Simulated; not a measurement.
# Single-point calculation, with input and output: C$_{2}$H$_{2}$BNa

- system: C$_{2}$H$_{2}$BNa
- method: RKS PBE-D4/def2-TZVPP

The geometry comes from this level: PBE0-D4/def2-TZVP.

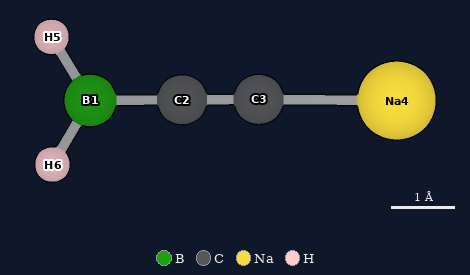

*The input geometry (ball-and-stick view, seen on its broad side; atoms are numbered from 1 in the order of the input). Sticks mark near contacts.*

### Input file
```yaml
crystal:
  periodic: [false, false, false]
  atoms:
    - {symbol: B, position_ang: [0.095533, 1.692524, -0.081201]}
    - {symbol: C, position_ang: [0.121016, 0.337040, 0.525801]}
    - {symbol: C, position_ang: [0.143941, -0.789796, 1.032703]}
    - {symbol: Na, position_ang: [0.192083, -2.808154, 1.972373]}
    - {symbol: H, position_ang: [-0.087542, 1.838708, -1.258585]}
    - {symbol: H, position_ang: [0.258022, 2.672283, 0.593292]}
basis:
  gaussian: {orbitals: def2-TZVPP}
hamiltonian: {xc: pbe, dispersion: d4}
```

Hardware: 2 threads of Arm Neoverse V2, 23 GiB of memory available, shared host.

Launch command:
```bash
dft run in.yaml --threads 2 --pin off --events-out ev --progress --plain --max-ram 4352MiB
```

### Output
```
Functional definition: PBE
  name "PBE"
  cite "Perdew, Burke & Ernzerhof, Phys. Rev. Lett. 77, 3865 (1996) doi:10.1103/PhysRevLett.77.3865"
  parent pbe
  parameter kappa = 0.804
  parameter beta = 0.06672455060314922
  exchange = pbe_x(kappa = kappa, mu = beta*pi^2/3)
  correlation = pbe_c(beta = beta)
924 factors; their error is unknown
mean field evaluation 1: about -7180.6731 eV, gradient 5.8e1 eV
mean field evaluation 2: about -7060.1003 eV, gradient 1.5e2 eV
mean field evaluation 4: about -7184.8381 eV, gradient 4.4e1 eV
mean field evaluation 8: about -7190.5633 eV, gradient 6.3e-2 eV
mean field evaluation 16: about -7190.5479 eV, gradient 3.5e-5 eV
mean field -7190.54787869 eV, -264.2477606136 hartree, gradient 3.5e-5 eV, S^2 0.000000; 0 other end points of the search recorded, 0 dependent functions left out
reference -7190.54794206 eV, -264.2477629422 hartree; 15, 15 occupied and 138, 138 virtual orbitals, 924 factors
Total energy: -7190.64273199 eV, -264.2512464080 hartree
```

### Results in brief

| quantity | value |
| --- | --- |
| outcome | converged |
| total energy | −7190.6427 eV |
| mean-field energy | −7190.5479 eV |
| dispersion energy | −0.0948 eV |
| SCF solution under orbital rotations | stable |
| wall time | 1.4 s (CPU time 2.5 s) |
| peak memory | 0.15 GiB |
